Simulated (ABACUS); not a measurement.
Run report: Sr, band-structure run

- system: Sr (Fm-3m, 1 atom in the cell)
- method: Kohn-Sham DFT of a periodic cell, PBE, PseudoDojo NC SR 0.4.1 PBE standard, no spin polarisation (ABACUS 3.10.1)

The structure derives from an entry of the Crystallography Open Database. It belongs to a series of runs on one base structure; here: bands on the converged density.

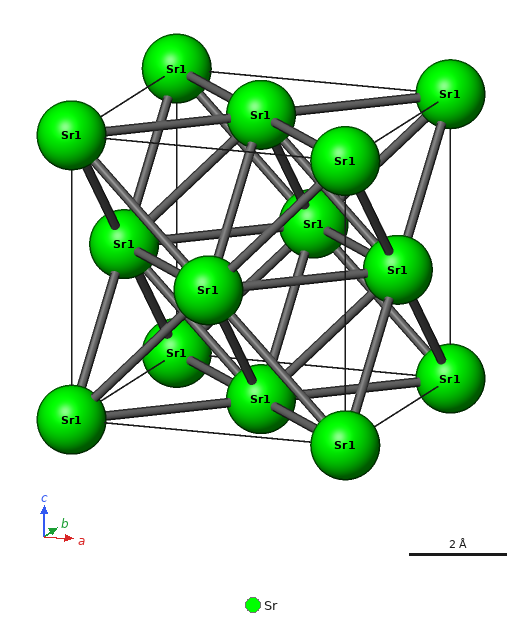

**Figure 1.** The structure (ball-and-stick view of the cell 4 times as large as that of the calculation, set on its symmetry axes, seen slightly off an axis; atoms are numbered from 1 in the order of the input). An atom can appear more than once, as a periodic image.

### Input file
```
INPUT_PARAMETERS
suffix              Sr
calculation         nscf
basis_type          lcao
pseudo_dir          ./
orbital_dir         ./
symmetry            -1
dft_functional      pbe
ecutwfc             100.0
pseudo_rcut         7
nspin               1
nbands              15
ks_solver           genelpa
smearing_method     fd
smearing_sigma      0.00367493
scf_thr             1e-07
scf_nmax            100
mixing_type         broyden
mixing_beta         0.7
init_chg            file
out_band            1
```

### File STRU
```
ATOMIC_SPECIES
Sr 87.6200 Sr.upf

NUMERICAL_ORBITAL
Sr_confined-atom_9au_3s2p2d.orb

LATTICE_CONSTANT
1.8897261246

LATTICE_VECTORS
-3.0423500000 0.0000000000 3.0423500000
0.0000000000 3.0423500000 3.0423500000
-3.0423500000 3.0423500000 0.0000000000

ATOMIC_POSITIONS
Direct

Sr
0.0
1
0.0000000000 0.0000000000 0.0000000000 1 1 1
```

### File KPT
```
K_POINTS
12
Line
0.00000000 0.00000000 0.00000000 10 // G
0.50000000 0.00000000 0.50000000 10 // X
0.50000000 0.25000000 0.75000000 10 // W
0.37500000 0.37500000 0.75000000 10 // K
0.00000000 0.00000000 0.00000000 10 // G
0.50000000 0.50000000 0.50000000 10 // L
0.62500000 0.25000000 0.62500000 10 // U
0.50000000 0.25000000 0.75000000 10 // W
0.50000000 0.50000000 0.50000000 10 // L
0.37500000 0.37500000 0.75000000 1 // K
0.62500000 0.25000000 0.62500000 10 // U
0.50000000 0.00000000 0.50000000 1 // X
```

Run as:
```bash
OMP_NUM_THREADS=1 mpirun -np 4 abacus > log
```

### What the program printed
```
ABACUS v3.10.1

               Atomic-orbital Based Ab-initio Computation at UStc

 ------------------------------------------------------------------------------------

 READING GENERAL INFORMATION
                           global_out_dir = OUT.Sr/
                           global_in_card = INPUT
                               pseudo_dir = ./
                              orbital_dir = ./
                                    DSIZE = 4
                                    GSIZE = 1

 READING UNITCELL INFORMATION
                                    ntype = 1
                  lattice constant (Bohr) = 1.88973
              lattice constant (Angstrom) = 1

 READING ATOM TYPE 1
                               atom label = Sr
                      L=0, number of zeta = 3
                      L=1, number of zeta = 2
                      L=2, number of zeta = 2
             number of atom for this type = 1

                        TOTAL ATOM NUMBER = 1
DIRECT COORDINATES
    atom                   x                   y                   z     mag                  vx                  vy                  vz
taud_Sr1            0.0000000000        0.0000000000        0.0000000000  0.0000        0.0000000000        0.0000000000        0.0000000000

                          Volume (Bohr^3) = 380.062
                             Volume (A^3) = 56.3193

 Lattice vectors: (Cartesian coordinate: in unit of a_0)
             -3.04235                  +0            +3.04235
                   +0            +3.04235            +3.04235
             -3.04235            +3.04235                  +0
 Reciprocal vectors: (Cartesian coordinate: in unit of 2 pi/a_0)
            -0.164347           -0.164347           +0.164347
            +0.164347           +0.164347           +0.164347
            -0.164347           +0.164347           -0.164347
 The esolver type has been set to : ksdft_lcao

                PAO radial cut off (Bohr) = 7

 Read in pseudopotential file is Sr.upf
                     pseudopotential type = NC
          exchange-correlation functional = PBE
                 nonlocal core correction = 1
                        valence electrons = 10
                                     lmax = 2
                           number of zeta = 3
                     number of projectors = 6
                           L of projector = 0
                           L of projector = 0
                           L of projector = 1
                           L of projector = 1
                           L of projector = 2
                           L of projector = 2
     initial pseudo atomic orbital number = 5

 SETUP THE ELECTRONS NUMBER
            electron number of element Sr = 10
      total electron number of element Sr = 10
            AUTOSET number of electrons:  = 10
                           occupied bands = 5
                                   NLOCAL = 19
                                   NBANDS = 15
                                   NBANDS = 15
                                   NLOCAL = 19

%%%%%%%%%%%%%%%%%%%%%%%%%%%%%%%%%%%%%%%%%%%%%%%%%%%%%%%%%%%%%%%%%%%%%%%%%%%%%%%%%%%%%%%%%%%%%%%%%%%%%%%%%%
 Warning: the number of valence electrons in pseudopotential > 2 for Sr: [Kr] 5s2
 Pseudopotentials with additional electrons can yield (more) accurate outcomes, but may be less efficient.
 If you're confident that your chosen pseudopotential is appropriate, you can safely ignore this warning.
%%%%%%%%%%%%%%%%%%%%%%%%%%%%%%%%%%%%%%%%%%%%%%%%%%%%%%%%%%%%%%%%%%%%%%%%%%%%%%%%%%%%%%%%%%%%%%%%%%%%%%%%%%

 SETUP THE PLANE WAVE BASIS
 energy cutoff for charge/potential (unit:Ry) = 400
            fft grid for charge/potential = [ 54, 54, 54 ]
                        fft grid division = [ 2, 2, 2 ]
        big fft grid for charge/potential = [ 27, 27, 27 ]
                                     nbxx = 5103
                                     nrxx = 40824

 SETUP PLANE WAVES FOR CHARGE/POTENTIAL
                    number of plane waves = 51445
                         number of sticks = 1813

 PARALLEL PW FOR CHARGE/POTENTIAL
     PROC   COLUMNS(POT)             PW
        1            454          12864
        2            453          12860
        3            453          12861
        4            453          12860
 --------------- sum -------------------
        4           1813          51445
                            number of |g| = 449
                                  max |g| = 36.1661
                                  min |g| = 0.0810295

----------- Double Check Mixing Parameters Begin ------------
mixing_type: broyden
mixing_beta: 0.7
mixing_gg0: 1
mixing_gg0_min: 0.1
mixing_ndim: 8
----------- Double Check Mixing Parameters End ------------

 SETUP K-POINTS
                                    nspin = 1
                                   nkstot = 102
K-POINTS DIRECT COORDINATES
 KPOINTS    DIRECT_X    DIRECT_Y    DIRECT_Z  WEIGHT
       1  0.00000000  0.00000000  0.00000000  1.0000
       2  0.05000000  0.00000000  0.05000000  1.0000
       3  0.10000000  0.00000000  0.10000000  1.0000
       4  0.15000000  0.00000000  0.15000000  1.0000
       5  0.20000000  0.00000000  0.20000000  1.0000
       6  0.25000000  0.00000000  0.25000000  1.0000
       7  0.30000000  0.00000000  0.30000000  1.0000
       8  0.35000000  0.00000000  0.35000000  1.0000
       9  0.40000000  0.00000000  0.40000000  1.0000
      10  0.45000000  0.00000000  0.45000000  1.0000
      11  0.50000000  0.00000000  0.50000000  1.0000
      12  0.50000000  0.02500000  0.52500000  1.0000
      13  0.50000000  0.05000000  0.55000000  1.0000
      14  0.50000000  0.07500000  0.57500000  1.0000
      15  0.50000000  0.10000000  0.60000000  1.0000
      16  0.50000000  0.12500000  0.62500000  1.0000
      17  0.50000000  0.15000000  0.65000000  1.0000
      18  0.50000000  0.17500000  0.67500000  1.0000
      19  0.50000000  0.20000000  0.70000000  1.0000
      20  0.50000000  0.22500000  0.72500000  1.0000
      21  0.50000000  0.25000000  0.75000000  1.0000
      22  0.48750000  0.26250000  0.75000000  1.0000
      23  0.47500000  0.27500000  0.75000000  1.0000
      24  0.46250000  0.28750000  0.75000000  1.0000
      25  0.45000000  0.30000000  0.75000000  1.0000
      26  0.43750000  0.31250000  0.75000000  1.0000
      27  0.42500000  0.32500000  0.75000000  1.0000
      28  0.41250000  0.33750000  0.75000000  1.0000
      29  0.40000000  0.35000000  0.75000000  1.0000
      30  0.38750000  0.36250000  0.75000000  1.0000
[... 72 further k points ...]

           k-point number in this process = 102
       minimum distributed K point number = 102

[... K-POINTS CARTESIAN COORDINATES: 102 rows ...]

[... K-POINTS DIRECT COORDINATES: 102 rows ...]

 SETUP PLANE WAVES FOR WAVE FUNCTIONS
     energy cutoff for wavefunc (unit:Ry) = 100
              fft grid for wave functions = [ 54, 54, 54 ]
                    number of plane waves = 7727
                         number of sticks = 511

 PARALLEL PW FOR WAVE FUNCTIONS
     PROC   COLUMNS(POT)             PW
        1            128           1931
        2            128           1933
        3            128           1933
        4            127           1930
 --------------- sum -------------------
        4            511           7727

 SET NONLOCAL PSEUDOPOTENTIAL PROJECTORS
 max number of nonlocal projetors among all species is 6

 -------------------------------------------
 NONSELF-CONSISTENT
 -------------------------------------------

 SETUP SEARCHING RADIUS FOR PROGRAM TO SEARCH ADJACENT ATOMS
                  longest orb rcut (Bohr) = 9
   longest nonlocal projector rcut (Bohr) = 1.7
                     search radius (Bohr) = 21.4
              searching radius is (Bohr)) = 21.4
         searching radius unit is (Bohr)) = 1.89
                         PeriodicBoundary = 1
                        Radius(unit:lat0) = 11.3
                                   glayer = [ 5, 5, 5 ]
                             glayer_minus = [ 4, 4, 4 ]

Find the coordinate range of the input atom(unit:lat0).
                                  min_tau = [ -24.3, -24.3, -24.3 ]
                                  max_tau = [ 24.3, 24.3, 24.3 ]
                                BoxNumber = [ 9, 9, 9 ]

 SETUP EXTENDED REAL SPACE GRID FOR GRID INTEGRATION
                          real space grid = [ 54, 54, 54 ]
                 big cell numbers in grid = [ 27, 27, 27 ]
             meshcell numbers in big cell = [ 2, 2, 2 ]
                        extended fft grid = [ 37, 37, 37 ]
                dimension of extened grid = [ 102, 102, 102 ]
                            UnitCellTotal = 125
              Atom number in sub-FFT-grid = 1
    Local orbitals number in sub-FFT-grid = 19
                                ParaV.nnr = 5500
                                 init_chg = file
 try to read charge from file
 Read in the charge density: OUT.Sr//Sr-CHARGE-DENSITY.restart

 LCAO ALGORITHM --------------- ION=   1  ELEC=   1--------------------------------
[... levels at 102 k points of this process ...]

 Density error is 0.00000000000
----------------------------------------------------------
     Energy           Rydberg                 eV
----------------------------------------------------------
 E_KohnSham     -68.4203317393       -930.9063707052
 E_KS(sigma->0) -68.4192397688       -930.8915136837
 E_Harris       -68.4203317393       -930.9063707052
 E_band         -10.0439729395       -136.6552625354
 E_one_elec     -25.9836451225       -353.5256284764
 E_Hartree      14.0587109105        191.2785749182
 E_xc           -16.6193574424       -226.1179583148
 E_Ewald        -39.8738561439       -542.5116447893
 E_entropy(-TS) -0.0021839411        -0.0297140430
 E_descf        0.0000000000         0.0000000000
 E_exx          0.0000000000         0.0000000000
 E_Fermi        0.3736051305         5.0831585763
----------------------------------------------------------

 charge density convergence is achieved
 final etot is -930.90637071 eV
 EFERMI = 5.0831585763 eV

 STATE ENERGY(eV) AND OCCUPATIONS    NSPIN == 1
 1/102 kpoint (Cartesian) = 0.0000 0.0000 0.0000 (1589 pws)
       1       -31.6258      0.0196078
       2       -13.5180      0.0196078
       3       -13.5180      0.0196078
       4       -13.5180      0.0196078
       5        1.37653      0.0196078
       6        7.32537    6.55835e-22
       7        7.32537    6.55835e-22
       8        7.32537    6.55835e-22
       9        8.76106    2.22095e-34
      10        8.76106    2.22095e-34
      11        17.4176        0.00000
      12        17.4176        0.00000
      13        17.4176        0.00000
      14        20.5150        0.00000
      15        20.5150        0.00000

 2/102 kpoint (Cartesian) = -0.016435 0.0000 0.0000 (1592 pws)
       1       -31.6254      0.0196078
       2       -13.5225      0.0196078
       3       -13.5197      0.0196078
       4       -13.5197      0.0196078
       5        1.42893      0.0196078
       6        7.25828    2.50925e-21
       7        7.35268    3.79867e-22
       8        7.35268    3.79867e-22
       9        8.67993    1.12530e-33
      10        8.78263    1.44281e-34
      11        17.1073        0.00000
      12        17.1073        0.00000
      13        17.1822        0.00000
      14        20.1854        0.00000
      15        20.8898        0.00000

 3/102 kpoint (Cartesian) = -0.032869 0.0000 0.0000 (1598 pws)
       1       -31.6242      0.0196078
       2       -13.5353      0.0196078
       3       -13.5244      0.0196078
       4       -13.5244      0.0196078
       5        1.58426      0.0196078
       6        7.06986    1.08672e-19
       7        7.43524    7.28578e-23
       8        7.43524    7.28578e-23
       9        8.44421    1.25515e-31
      10        8.84604    4.05957e-35
      11        16.4253        0.00000
      12        16.4253        0.00000
      13        16.6212        0.00000
      14        19.4237        0.00000
      15        20.8919        0.00000

 4/102 kpoint (Cartesian) = -0.049304 0.0000 0.0000 (1601 pws)
       1       -31.6224      0.0196078
       2       -13.5550      0.0196078
       3       -13.5317      0.0196078
       4       -13.5317      0.0196078
       5        1.83691      0.0196078
       6        6.79552    2.62456e-17
       7        7.57499    4.45342e-24
       8        7.57499    4.45342e-24
       9        8.08279    1.72972e-28
      10        8.94730    5.35693e-36
      11        15.6363        0.00000
      12        15.6363        0.00000
      13        15.9462        0.00000
      14        18.6351        0.00000
      15        19.0025        0.00000

 5/102 kpoint (Cartesian) = -0.065739 0.0000 0.0000 (1597 pws)
       1       -31.6201      0.0196078
       2       -13.5794      0.0196078
       3       -13.5410      0.0196078
       4       -13.5410      0.0196078
       5        2.17718      0.0196078
       6        6.48183    1.39218e-14
       7        7.64728    1.04896e-24
       8        7.77499    8.15602e-26
       9        7.77499    8.15602e-26
      10        9.07950    3.80749e-37
      11        14.8356    3.83837e-87
      12        14.8356    3.83837e-87
      13        15.2062        0.00000
      14        17.4964        0.00000
      15        18.0505        0.00000

 6/102 kpoint (Cartesian) = -0.082173 0.0000 0.0000 (1600 pws)
       1       -31.6175      0.0196078
       2       -13.6060      0.0196078
       3       -13.5512      0.0196078
       4       -13.5512      0.0196078
       5        2.59016      0.0196078
       6        6.17131    6.93213e-12
       7        7.19754    8.45502e-21
       8        8.03944    4.11614e-28
       9        8.03944    4.11614e-28
      10        9.23245    1.78712e-38
      11        14.0564    2.25020e-80
      12        14.0564    2.25020e-80
      13        14.3064    1.51446e-82
      14        16.5947        0.00000
      15        17.7026        0.00000

[... levels at 96 further k points ...]

 --------------------------------------------
 !FINAL_ETOT_IS -930.9063707052228 eV
 --------------------------------------------

 Output bands in file: OUT.Sr/BANDS_1.dat
```

### Standard output
```
ABACUS v3.10.1

               Atomic-orbital Based Ab-initio Computation at UStc

%%%%%%%%%%%%%%%%%%%%%%%%%%%%%%%%%%%%%%%%%%%%%%%%%%%%%%%%%%%%%%%%%%%%%%%%%%%%%%%%%%%%%%%%%%%%%%%%%%%%%%%%%
 Warning: the number of valence electrons in pseudopotential > 2 for Sr: [Kr] 5s2
 Pseudopotentials with additional electrons can yield (more) accurate outcomes, but may be less efficient.
 If you're confident that your chosen pseudopotential is appropriate, you can safely ignore this warning.
%%%%%%%%%%%%%%%%%%%%%%%%%%%%%%%%%%%%%%%%%%%%%%%%%%%%%%%%%%%%%%%%%%%%%%%%%%%%%%%%%%%%%%%%%%%%%%%%%%%%%%%%%

 UNIFORM GRID DIM        : 54 * 54 * 54
 UNIFORM GRID DIM(BIG)   : 27 * 27 * 27
 ---------------------------------------------------------
 ---------------------------------------------------------
 SPIN    KPOINTS         PROCESSORS  THREADS     NBASE
 1       102             4           4           19
 ---------------------------------------------------------
 Use Systematically Improvable Atomic bases
 ---------------------------------------------------------
 ELEMENT ORBITALS        NBASE       NATOM       XC
 Sr      3s2p2d-9au      19          1
 ---------------------------------------------------------
 Initial plane wave basis and FFT box
 ---------------------------------------------------------
 -------------------------------------------
 NONSELF-CONSISTENT :
 -------------------------------------------
 START CHARGE      : file
 ITER       ETOT/eV          EDIFF/eV         DRHO     TIME/s
 GE1     -9.30906371e+02   0.00000000e+00   0.0000e+00   0.38
```

### Summary

| quantity | value |
| --- | --- |
| outcome | converged |
| space group (tolerance 0.01 Å) | Fm-3m (225) |
| electrons treated | 10 |
| hardware | 4 threads of AMD EPYC (Zen 3), 32 GiB of memory available, shared host |
| wall time | 2 s (CPU time 4.1 s) |
| peak memory | 0.4 GiB |

### Notes

Points of doubt noted for this run: home made orbitals.
